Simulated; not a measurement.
# Single-point calculation of V2CuO6 (part 1 of 2)

System: V2CuO6 (P-1, 18 atoms in the cell).
Method: DFT PBE+U, scalar-relativistic, plane waves, PAW, Ueff = 4 eV on Cu d, spin-polarised.

The structure derives from a Materials Project entry. Figures and captions count atoms from 1; the log counts them from 0 in places.

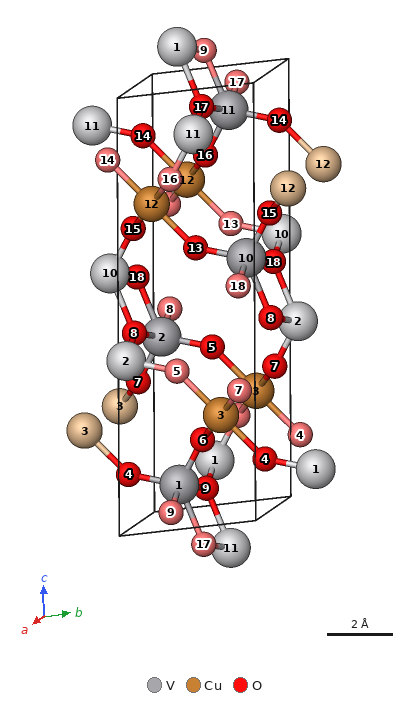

**Figure 1.** The input geometry (ball-and-stick view of the cell of the calculation, seen slightly off an axis; neighbours outside the cell are drawn fainter; atoms are numbered from 1 in the order of the input). Near neighbours in the crystal (not all of them lie inside the picture): V has 5 O at 1.66 to 2.01 Å; Cu has 4 O at 1.93 to 1.96 Å; O has 1 Cu at 1.93 to 1.96 Å and 1 V at 1.66 to 1.67 Å; O has 3 V at 1.89 to 2.01 Å.

## The input
```yaml
crystal:
  lattice:
    - [-3.6238628775, 0.1385202139, -0.0890224531]
    - [-1.4618737791, -4.8725444746, 0.5309303822]
    - [-0.6237657229, -1.4715449712, 13.8680108356]
  atoms:
    - { symbol: V, position: [-0.2186659323, -0.614829286, 0.0919466318] }
    - { symbol: V, position: [-0.7813340677, -0.885170714, 0.4080533681] }
    - { symbol: Cu, position: [0.0, -0.25, 0.25], spin: 1.0 }
    - { symbol: O, position: [-0.0994380314, -0.9552425568, 0.1337893961] }
    - { symbol: O, position: [-0.9005619686, -0.5447574432, 0.3662106039] }
    - { symbol: O, position: [-0.2719792574, -0.4567716104, 0.1860580569] }
    - { symbol: O, position: [-0.7280207426, -1.0432283896, 0.3139419431] }
    - { symbol: O, position: [-0.2639332203, -0.9494427944, 0.4471976395] }
    - { symbol: O, position: [-0.7360667797, -0.5505572056, 0.0528023605] }
    - { symbol: V, position: [-0.2186659323, -0.1148292859, 0.5919466318] }
    - { symbol: V, position: [-0.7813340677, -0.385170714, 0.9080533682] }
    - { symbol: Cu, position: [0.0, 0.25, 0.75], spin: -1.0 }
    - { symbol: O, position: [-0.0994380314, -0.4552425568, 0.6337893961] }
    - { symbol: O, position: [-0.9005619686, -0.0447574432, 0.8662106039] }
    - { symbol: O, position: [-0.2719792574, 0.0432283896, 0.6860580569] }
    - { symbol: O, position: [-0.7280207426, -0.5432283896, 0.8139419431] }
    - { symbol: O, position: [-0.2639332203, -0.4494427944, 0.9471976395] }
    - { symbol: O, position: [-0.7360667797, -0.0505572056, 0.5528023605] }
basis:
  ecutwfc: 420
  ecutrho_ratio: 4
kpoints:
  mp_grid: { grid: [4, 3, 1] }
hamiltonian:
  xc: pbe
  hubbard: { sites: [{ species: Cu, l: d, u_eff: 4.0 }] }
  pseudopotentials: { kind: paw, frozen_core: stored }
scf:
  occupations: { method: gaussian, width: 0.05 }
output:
  forces: true
  stress: true
  eigenvalues: true
  populations: true
  hubbard: { sites: [{ species: Cu, l: d }] }
magnetization:
  spin_polarized: true
```

Run on 4 threads of AMD EPYC (Zen 3), 189 GiB of memory available, shared host.

Command:
```bash
dft run input.yaml --threads 4 --pin off --max-ram 10240MiB --backend cpu --events-out ev --progress --plain --runs-dir out
```

## What the program printed
```
V: projections on atomic orbitals take those of the free atom [Ne] 3s2 3p6 3d3 4s2, of charge +0.00 (hamiltonian.pseudopotentials.projection_atoms); the dataset's partial waves leave at most 5.8e-7 of an orbital's norm unspanned inside its sphere
Cu: projections on atomic orbitals take those of the free atom [Ne] 3s2 3p6 3d10 4s1, of charge +0.00 (hamiltonian.pseudopotentials.projection_atoms); the dataset's partial waves leave at most 2.0e-6 of an orbital's norm unspanned inside its sphere
O: projections on atomic orbitals take those of the free atom [He] 2s2 2p4, of charge +0.00 (hamiltonian.pseudopotentials.projection_atoms); the dataset's partial waves leave at most 1.9e-8 of an orbital's norm unspanned inside its sphere
Engine: dft, x86_64-unknown-linux-gnu
Pseudopotentials: kind: paw
Pseudopotential: V, paw, valence charge 13, recommended cutoff 420 eV (normal), V.paw
Pseudopotential: Cu, paw, valence charge 19, recommended cutoff 420 eV (normal), Cu.paw
Pseudopotential: O, paw, valence charge 6, recommended cutoff 420 eV (normal), O.paw
Functional definition: PBE
  parameter kappa = 0.804
  parameter beta = 0.06672455060314922
  exchange = pbe_x(kappa = kappa, mu = beta*pi^2/3)
  correlation = pbe_c(beta = beta)
Crystal: 18 atoms, lattice volume = 244.884 Å³
Basis set: ecut = 420 eV, 4783 PW (Γ), exchange–correlation on 50×72×192 points (8 copies of the dense FFT grid, shifted against one another)
Bands: 100, of which v1, the nominal top of the filled ones, is band 81 counted from 1 (80 counted from 0)
Symmetry: 2 space group operations
Space group: P-1 (ITA 2), of the structure as read, at distance tolerance 6.3e-5 Å
Magnetic group: BNS 2.7 (UNI 7), of the structure as read, at distance tolerance 6.3e-5 Å
k-points: 7 of 12
Non-local potential: V, projectors of the file, l = 0: 3, l = 1: 2, l = 2: 3, l = 3: 1
Non-local potential: Cu, projectors of the file, l = 0: 3, l = 1: 2, l = 2: 3, l = 3: 1
Non-local potential: O, projectors of the file, l = 0: 2, l = 1: 2, l = 2: 1
PAW form: soft (Blöchl's): semilocal exchange-correlation on the pseudo side does not see the compensation charge
PAW one-centre angular grid: V, 590 points (default); XC on 64 Gauss nodes
PAW one-centre angular grid: Cu, 590 points (default); XC on 64 Gauss nodes
PAW one-centre angular grid: O, 110 points (default); XC on 64 Gauss nodes
Initial density: superposition of atomic densities (chi_scale 0.1, normalization cell, long waves kept (reshape's long-wave potential 0.08 eV rms))
Starting moments: Σ|m| = 2 μB on 2 of 18 sites
Starting magnetic order: antiferromagnet; a translation exchanges its spin sublattices: spin-degenerate at every k-point
Initial wavefunctions: pseudopotential atomic-orbital guess
Functional: x = pbe(κ = 0.804, μ = 0.2195149727645171), c = pbe(β = 0.06672455060314922)
WARN: the translation (0, 0.5, 0.5) carries every atom to within crystal.symmetry.tolerance of an atom of its element with the starting moment reversed, but both spin channels are solved: site 0 translated lies 7.07e-11 (fractional; 6.89e-10 Å) from site 9 (counted from 0 in this solve's list of atoms, which can differ from the deck's where the deck declares a space group, asks for a supercell or sets defects), and one channel is solved only where every such distance is under 5.68e-14 (fractional). A two-channel solve makes about twice the Hamiltonian applications of a one-channel solve. Where the deck types every atom, coordinates typed digit for digit as the partner's plus the translation, between 0 and 1 (0.2553 and 0.7553), lie under that distance; relaxed ones, or ones converted from Cartesian, may not. crystal.symmetry.spin_inversion_symmetry: false solves both channels without this notice (see the input reference for what else it changes)
SCF iter   1: F=—  HF=-31714.678418 eV  |F-HF|=—  |Δ(HF+E_count)|=         —  Δρ=4.91e-2 (↑4.91e-2 ↓4.91e-2)  dr2=2.02e1  dr2_m=1.74e0  M=0.000 μB ∫|m|=1.939 μB  β_m=0.30  ethr=3.10e-3  ⟨swp⟩=5.0  Hψ=4532  notcnv=0  defer=76
preconditioner: auto → Resta (q_TF=auto, 2.547 Å⁻¹)  ε∞=8.8  [insulator: Δε(μ)=0.105 eV  Ē_g=9.077 eV  σ=0.050 eV  W_gap=0.85  n_scr=70 (ndim 8)  ℏωp=25.3 eV  f_vac=0.113  D(μ)=2.13/eV (n_scr^D=4)  ε∞_Penn≈8.8]
spin=Collinear: Resta preconditioning applied to the charge; magnetization (m = ρ↑ − ρ↓) channel mixes plain (no charge-response kernel on spin).
SCF iter   2: F=—  HF=-31712.951998 eV  |F-HF|=—  |Δ(HF+E_count)|=    1.73e0  Δρ=2.82e-2 (↑2.82e-2 ↓2.82e-2)  dr2=5.72e0  dr2_m=2.91e-1  M=0.000 μB ∫|m|=2.047 μB  β_m=0.30  ethr=3.10e-3  ⟨swp⟩=2.0  Hψ=2226  notcnv=0  defer=172
SCF iter   3: F=—  HF=-31712.708753 eV  |F-HF|=—  |Δ(HF+E_count)|=   2.43e-1  Δρ=1.80e-2 (↑1.80e-2 ↓1.80e-2)  dr2=3.02e0  dr2_m=1.53e-1  M=0.000 μB ∫|m|=2.053 μB  β_m=0.30  ethr=3.10e-3  ⟨swp⟩=2.0  Hψ=1940  notcnv=0  defer=172
SCF iter   4: F=—  HF=-31712.547334 eV  |F-HF|=—  |Δ(HF+E_count)|=   1.61e-1  Δρ=9.39e-3 (↑9.39e-3 ↓9.39e-3)  dr2=3.92e-1  dr2_m=8.75e-2  M=0.000 μB ∫|m|=2.066 μB  β_m=0.30  ethr=1.87e-3  ⟨swp⟩=2.0  Hψ=2304  notcnv=0  defer=172
SCF iter   5: F=—  HF=-31712.638340 eV  |F-HF|=—  |Δ(HF+E_count)|=   9.10e-2  Δρ=6.73e-3 (↑6.73e-3 ↓6.73e-3)  dr2=2.43e-1  dr2_m=2.82e-2  M=0.000 μB ∫|m|=2.090 μB  β_m=1.00  ethr=2.42e-4  ⟨swp⟩=2.0  Hψ=1982  notcnv=0  defer=172
SCF iter   6: F=—  HF=-31712.736699 eV  |F-HF|=—  |Δ(HF+E_count)|=   9.84e-2  Δρ=3.57e-3 (↑3.57e-3 ↓3.57e-3)  dr2=1.13e-1  dr2_m=2.41e-3  M=0.000 μB ∫|m|=2.123 μB  β_m=1.00  ethr=1.50e-4  ⟨swp⟩=2.7  Hψ=2238  notcnv=0  defer=172
SCF iter   7: F=—  HF=-31712.797727 eV  |F-HF|=—  |Δ(HF+E_count)|=   6.10e-2  Δρ=1.55e-3 (↑1.55e-3 ↓1.55e-3)  dr2=1.83e-2  dr2_m=1.49e-5  M=0.000 μB ∫|m|=2.123 μB  β_m=0.30  ethr=6.98e-5  ⟨swp⟩=2.0  Hψ=2118  notcnv=0  defer=172
SCF iter   8: F=—  HF=-31712.844693 eV  |F-HF|=—  |Δ(HF+E_count)|=   4.70e-2  Δρ=8.30e-4 (↑8.30e-4 ↓8.30e-4)  dr2=4.33e-3  dr2_m=4.68e-4  M=0.000 μB ∫|m|=2.124 μB  β_m=1.00  ethr=1.13e-5  ⟨swp⟩=2.0  Hψ=2556  notcnv=0  defer=172
SCF iter   9: F=—  HF=-31712.865371 eV  |F-HF|=—  |Δ(HF+E_count)|=   2.07e-2  Δρ=5.08e-4 (↑5.08e-4 ↓5.08e-4)  dr2=1.57e-3  dr2_m=1.28e-4  M=0.000 μB ∫|m|=2.123 μB  β_m=1.00  ethr=2.67e-6  ⟨swp⟩=2.0  Hψ=2334  notcnv=0  defer=172
SCF iter  10: F=—  HF=-31712.876178 eV  |F-HF|=—  |Δ(HF+E_count)|=   1.08e-2  Δρ=4.58e-4 (↑4.58e-4 ↓4.58e-4)  dr2=5.82e-4  dr2_m=3.04e-4  M=0.000 μB ∫|m|=2.123 μB  β_m=1.00  ethr=9.69e-7  ⟨swp⟩=2.0  Hψ=2478  notcnv=0  defer=172
SCF iter  11: F=—  HF=-31712.883691 eV  |F-HF|=—  |Δ(HF+E_count)|=   7.51e-3  Δρ=5.10e-4 (↑5.10e-4 ↓5.10e-4)  dr2=1.15e-3  dr2_m=2.53e-4  M=0.000 μB ∫|m|=2.123 μB  β_m=1.00  ethr=3.59e-7  ⟨swp⟩=2.0  Hψ=2364  notcnv=0  defer=172
SCF iter  12: F=—  HF=-31712.888303 eV  |F-HF|=—  |Δ(HF+E_count)|=   4.61e-3  Δρ=5.56e-4 (↑5.56e-4 ↓5.56e-4)  dr2=2.00e-3  dr2_m=1.87e-4  M=0.000 μB ∫|m|=2.122 μB  β_m=1.00  ethr=3.59e-7  ⟨swp⟩=2.0  Hψ=1858  notcnv=0  defer=172
SCF iter  13: F=—  HF=-31712.890888 eV  |F-HF|=—  |Δ(HF+E_count)|=   2.58e-3  Δρ=3.37e-4 (↑3.37e-4 ↓3.37e-4)  dr2=1.01e-3  dr2_m=5.20e-5  M=0.000 μB ∫|m|=2.122 μB  β_m=1.00  ethr=3.59e-7  ⟨swp⟩=2.0  Hψ=1958  notcnv=0  defer=172
SCF iter  14: F=—  HF=-31712.892549 eV  |F-HF|=—  |Δ(HF+E_count)|=   1.66e-3  Δρ=1.05e-4 (↑1.05e-4 ↓1.05e-4)  dr2=1.37e-4  dr2_m=5.46e-6  M=0.000 μB ∫|m|=2.121 μB  β_m=0.30  ethr=3.59e-7  ⟨swp⟩=2.0  Hψ=2334  notcnv=0  defer=172
Mixer restart at iter 14: flushing history
spin-set hold released at iteration 14 (site moments contracting): the magnetisation degrees of freedom join the quasi-Newton model from the next iteration; the mixer history was flushed
SCF iter  15: F=—  HF=-31712.893696 eV  |F-HF|=—  |Δ(HF+E_count)|=   1.15e-3  Δρ=1.99e-4 (↑1.99e-4 ↓1.99e-4)  dr2=2.45e-4  dr2_m=4.91e-5  M=0.000 μB ∫|m|=2.121 μB  β_m=0.49  ethr=8.43e-8  ⟨swp⟩=2.0  Hψ=2514  notcnv=0  defer=172
SCF iter  16: F=—  HF=-31712.895349 eV  |F-HF|=—  |Δ(HF+E_count)|=   1.65e-3  Δρ=1.81e-4 (↑1.81e-4 ↓1.81e-4)  dr2=9.33e-5  dr2_m=2.11e-5  M=0.000 μB ∫|m|=2.121 μB  β_m=0.60  ethr=8.43e-8  ⟨swp⟩=3.0  Hψ=2438  notcnv=0  defer=172
SCF iter  17: F=—  HF=-31712.895700 eV  |F-HF|=—  |Δ(HF+E_count)|=   3.51e-4  Δρ=2.25e-4 (↑2.25e-4 ↓2.25e-4)  dr2=3.12e-4  dr2_m=4.08e-5  M=0.000 μB ∫|m|=2.121 μB  β_m=0.53  ethr=5.76e-8  ⟨swp⟩=2.0  Hψ=2462  notcnv=0  defer=172
SCF iter  18: F=—  HF=-31712.895644 eV  |F-HF|=—  |Δ(HF+E_count)|=   5.62e-5  Δρ=4.09e-5 (↑4.09e-5 ↓4.06e-5)  dr2=1.64e-5  dr2_m=1.31e-6  M=0.000 μB ∫|m|=2.120 μB  β_m=0.72  ethr=5.76e-8  ⟨swp⟩=2.0  Hψ=2362  notcnv=0  defer=172
SCF iter  19: F=—  HF=-31712.895648 eV  |F-HF|=—  |Δ(HF+E_count)|=   4.84e-6  Δρ=6.25e-5 (↑6.21e-5 ↓6.25e-5)  dr2=3.36e-5  dr2_m=6.04e-7  M=0.000 μB ∫|m|=2.120 μB  β_m=0.65  ethr=1.02e-8  ⟨swp⟩=2.0  Hψ=2278  notcnv=0  defer=172
SCF iter  20: F=—  HF=-31712.895647 eV  |F-HF|=—  |Δ(HF+E_count)|=   1.74e-6  Δρ=2.16e-5 (↑2.15e-5 ↓2.16e-5)  dr2=3.00e-6  dr2_m=1.31e-7  M=0.000 μB ∫|m|=2.120 μB  β_m=0.82  ethr=1.02e-8  ⟨swp⟩=2.0  Hψ=1816  notcnv=0  defer=172
SCF iter  21: F=—  HF=-31712.895648 eV  |F-HF|=—  |Δ(HF+E_count)|=   9.46e-7  Δρ=1.22e-5 (↑1.22e-5 ↓1.21e-5)  dr2=1.50e-6  dr2_m=1.54e-8  M=0.000 μB ∫|m|=2.120 μB  β_m=0.73  ethr=1.85e-9  ⟨swp⟩=2.0  Hψ=2024  notcnv=0  defer=172
SCF iter  22: F=—  HF=-31712.895648 eV  |F-HF|=—  |Δ(HF+E_count)|=   2.74e-8  Δρ=5.20e-6 (↑5.17e-6 ↓5.20e-6)  dr2=1.52e-7  dr2_m=1.11e-8  M=0.000 μB ∫|m|=2.120 μB  β_m=0.87  ethr=9.24e-10  ⟨swp⟩=2.0  Hψ=1894  notcnv=0  defer=172
SCF iter  23: F=-31712.895648 eV  HF=-31712.895648 eV  |F-HF|=7.27e-8  |Δ(HF+E_count)|=   1.66e-7  Δρ=3.45e-6 (↑3.44e-6 ↓3.45e-6)  dr2=9.61e-8  dr2_m=1.16e-9  M=0.000 μB ∫|m|=2.120 μB  ethr=6.17e-11  ⟨swp⟩=10.1  Hψ=5471  notcnv=0
SCF 1 converged in 23 iterations: F = -31712.895648 eV  dr2 = 9.61e-8
  greatest PAW one-centre occupation: 1.000 electrons in one spin orbital (limit 2), on the Cu atom at site 2 (counted from 0), in its partial waves of l = 0
```

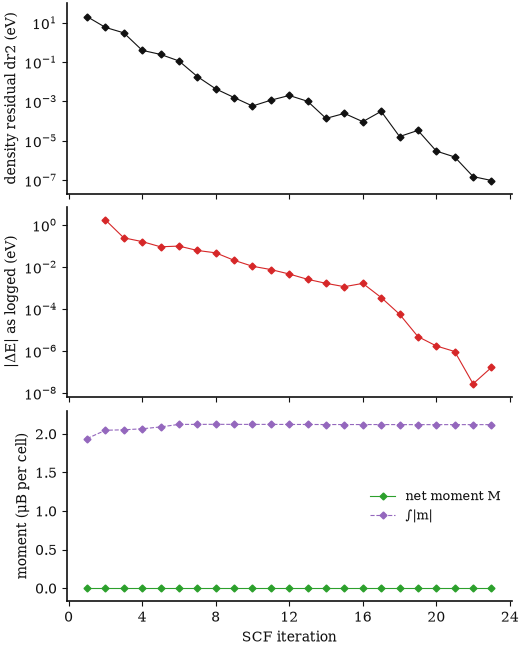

**Figure 2.** Convergence of the self-consistent field: density residual dr2, size of the energy change and magnetic moment against the SCF iteration. The residual falls unevenly and jumps up by a factor of two or more 2 times on the way down. The net moment stays at 0.0 μB per cell.

```
SCF converged after 23 iterations
Magnetization: 0.0000 μB (81.0000 up, 81.0000 down)
Absolute magnetization: 2.0979 μB (∫|ρ↑−ρ↓|, with the PAW one-centre terms)
Spin contamination: 1.0063 ħ² per cell (⟨S²⟩ above its minimum at these occupations)
```

The PBE+U single point behind this (18 atoms in its input) took 28 s on 4 threads of AMD EPYC (Zen 3). The machine was shared, and the program was a development build.
